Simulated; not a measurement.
# Debugging a many-body input for Boron (R-3m, 12 atoms a cell)

What is wrong with this input for Boron (R-3m, 12 atoms a cell)?

Main program and level: unnamed code; G0W0 on LDA, plane waves, PAW.

## Step 1: The starting structure

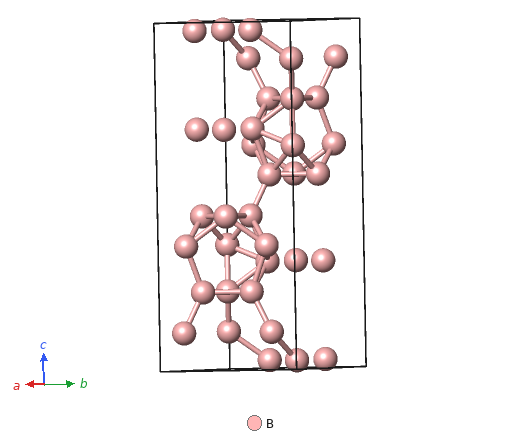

The cell as given, slightly off an axis (boron pink). This picture shows the conventional cell, with its axes. Bonds to atoms that aren't drawn are left out.

Coordinates:

```cif
data_structure
_symmetry_space_group_name_H-M 'R-3m:H'
_symmetry_Int_Tables_number 166
_cell_length_a 4.9179
_cell_length_b 4.9179
_cell_length_c 12.5805
_cell_angle_alpha 90.000
_cell_angle_beta 90.000
_cell_angle_gamma 120.000
_cell_volume 263.50
loop_
_atom_site_label
_atom_site_type_symbol
_atom_site_symmetry_multiplicity
_atom_site_Wyckoff_symbol
_atom_site_fract_x
_atom_site_fract_y
_atom_site_fract_z
_atom_site_occupancy
B1 B 18 h 0.78553 0.21447 0.22466 1
B2 B 18 h 0.19686 0.80314 0.02432 1
```

The cell and positions come from the Crystallography Open Database and are kept as given unless a step says otherwise. The default PAW set here is soft_2. Its files were made with PBE.

## Step 2: First try

input.yaml reads:

```yaml
crystal:
  lattice:
    - [2.45895, 1.4196754444, 4.1935]
    - [-2.45895, 1.4196754444, 4.1935]
    - [0.0, -2.8393508888, 4.1935]
  atoms:
    - { symbol: B, position: [0.01019, 0.65361, 0.01019] }
    - { symbol: B, position: [0.01019, 0.01019, 0.65361] }
    - { symbol: B, position: [0.65361, 0.01019, 0.01019] }
    - { symbol: B, position: [0.98981, 0.34639, 0.98981] }
    - { symbol: B, position: [0.34639, 0.98981, 0.98981] }
    - { symbol: B, position: [0.98981, 0.98981, 0.34639] }
    - { symbol: B, position: [0.22118, 0.6306, 0.22118] }
    - { symbol: B, position: [0.22118, 0.22118, 0.6306] }
    - { symbol: B, position: [0.6306, 0.22118, 0.22118] }
    - { symbol: B, position: [0.77882, 0.3694, 0.77882] }
    - { symbol: B, position: [0.3694, 0.77882, 0.77882] }
    - { symbol: B, position: [0.77882, 0.77882, 0.3694] }
kpoints:
  mp_grid: { grid: [4, 4, 4] }
hamiltonian:
  xc: lda
scf:
  occupations: { method: fixed }
gw:
  n_empty_bands: 92
  ecut_chi: 60
  qp_bands: [v4, c4]
  qp_kpoints: band_edges
  screening: { model: ppm }
```

The run is started by

```sh
$ dft run input.yaml --threads 3 --pin off --max-ram 64512MiB --backend cuda --events-out ev --progress --plain --runs-dir out --devices 1 --max-vram 24GiB  # rebuilt from the run's record
```

Numbers of over 12 decimals in the logs are rounded to 6 here.

The log of the run:

```text
Error: YAML parse error: error: line 30 column 23: unknown variant `ppm`, expected one of godby_needs, contour_deformation
  --> <input>:30:23
   |
28 |   qp_bands: [v4, c4]
29 |   qp_kpoints: band_edges
30 |   screening: { model: ppm }
   |                       ^ unknown variant `ppm`, expected one of godby_needs, contour_deformation
```

The job ended after 0.03 s (3 threads of AMD EPYC 7R13 (Zen 3), shared host; peak memory 0.06 GiB).

**Diagnosis.**

The input was rejected at the start.

The program's message: “Error: YAML parse error: error: line 30 column 23: unknown variant `ppm`, expected one of godby_needs, contour_deformation”

The fault: unknown screening model. The program knows two models, a plasmon pole and contour deformation.

## Step 3: A better input

Now the one-shot GW correction: screening in the RPA, then the self-energy of the levels asked for.

Changes to input.yaml since step 2:

```diff
@@ -29,2 +29,2 @@
   qp_kpoints: band_edges
-  screening: { model: ppm }
+  screening: { model: contour_deformation }
```

The log of the run:

```text
GPUs: using 1 of 1 available (devices: 1).
[...]
device memory: the entry about to start is reckoned to put 0.9 GiB on a device that reports 62.9 GiB free (of which the cap on the GPU budget leaves the run 24.0 GiB)
GPU FFT provider: cuFFT
GPU libraries: cuBLAS 13.8.2, cuFFT 12.4.0, cuSOLVER 12.3.4
Crystal: 12 atoms, lattice volume = 87.835 Å³
Basis set: ecut = 420 eV, 1731 PW (Γ)
Bands: 30, of which v1, the nominal top of the filled ones, is band 18 counted from 1 (17 counted from 0)
Symmetry: 12 space group operations
[...]
k-points: 13 of 64
[...]
GPU buffer pool allocated for 46656 grid points (all kernels)
GPU transforms: local potential and band sums: pruned to the plane-wave sphere, on 36×36×36
[...]
SCF iter   1: F=—  HF=-1797.153366 eV  |F-HF|=—  |Δ(HF+E_count)|=         —  Δρ=7.59e-3  dr2=4.11e-2  ethr=1.77e-3  ⟨swp⟩=4.2  Hψ=1815  notcnv=0  defer=125
[...]
0    15      7.3697   -15.1656     1.8732   -13.4786  0.7890     7.5557     7.5560  root
     0    16      7.9092   -17.1281     2.7320   -14.5672  0.7823     8.0800     8.0804  root
     0    17      7.9092   -17.1281     2.7320   -14.5672  0.7823     8.0800     8.0804  root
     0    18      8.3727   -15.4807     1.4964   -14.4503  0.7965     8.8374     8.8387  root
     0    19     10.1695    -8.1854    -3.2677   -12.2361  0.8093    10.9567    10.9525  root
     0    20     13.1976    -7.3112    -5.2214   -13.6606  0.7668    14.3425    14.3256  root
     0    21     13.1976    -7.3112    -5.2214   -13.6606  0.7668    14.3425    14.3256  root
     0    22     13.4095    -8.2713    -4.5561   -14.0327  0.7776    14.6166    14.6148  root
[...]
12    19     11.3281    -7.9198    -3.9292   -12.8423  0.7975    12.3310    12.3214  root
    12    20     11.4827    -8.5331    -3.8691   -13.4479  0.7962    12.5396    12.5283  root
    12    21     11.4827    -8.5331    -3.8691   -13.4479  0.7962    12.5396    12.5283  root
    12    22     13.5849    -7.3755    -5.4564   -13.9338  0.7571    14.6977    14.6867  root
[key lines of the parts left out:]
SCF converged after 6 iterations
Free energy (F): -1797.135496 eV
Fermi energy:    8.727306 eV
```

Run time: 4 s. Hardware: 1 × NVIDIA H100 80GB HBM3 (shared by 3 runs) with 3 threads; peak memory 1.1 GiB.

In the SCF lines HF is the Harris–Foulkes energy and dr2 the Hartree energy of the density residual, in eV; the loop may stop once dr2 is under the threshold and the program's other checks hold. Hψ counts applications of the Hamiltonian.

This step gave:

- bands summed: 110
- RPA ε∞ on this mesh (eigenvalues): 7.633, 10.53, 10.53
- plane waves in the screening matrix: 101
- q-points in the mesh: 64
- G0W0 gap on the mesh: 1.718 eV
- k of the valence top: -0.5, -0.5, -0.5
- k of the conduction bottom: 0, 0, 0
- starting gap on the mesh: 1.442 eV
- Z at the valence top: 0.7986
- Z at the conduction bottom: 0.8093
- least direct G0W0 gap on the computed points: 2.114 eV

The gap on the mesh goes from 1.44 eV to 1.72 eV, a correction of +0.28 eV. Between the two edge states, bare exchange in place of the xc potential would open the gap by 4.86 eV, and correlation takes back 4.58 eV.

## Step 4: Results

| Quantity | Value |
| --- | --- |
| first try | refused after 0.03 s |
| better run | G0W0 gap on the mesh 1.72 eV (4×4×4 mesh, 92 empty bands, screening to 60 eV) |

In words: The second run differs in: frequency model. Bands and cutoff are finite, so the gap is not at the basis limit. The miss can reach some tenths of an eV and take either sign; the mesh is an error of its own.

[Paths, hosts, dates, memory and timing lines, banners, echoed tables and standing remarks are left out of the program output.]

[Logs are printed without paths, hosts, clocks, repeated set-up lines and the standing remarks that a program may print on its own settings, such as how far it seeks lower states.]

[Runs of the session that timed out or met a known fault of the program may be left out.]

[Cells called generated may have been cut or substituted from an entry of the Crystallography Open Database or the Materials Project.]

[Hosts, paths, dates, database ids (printed as entryN), source tags and the programs' standing remarks are cut or masked in the printed files.]
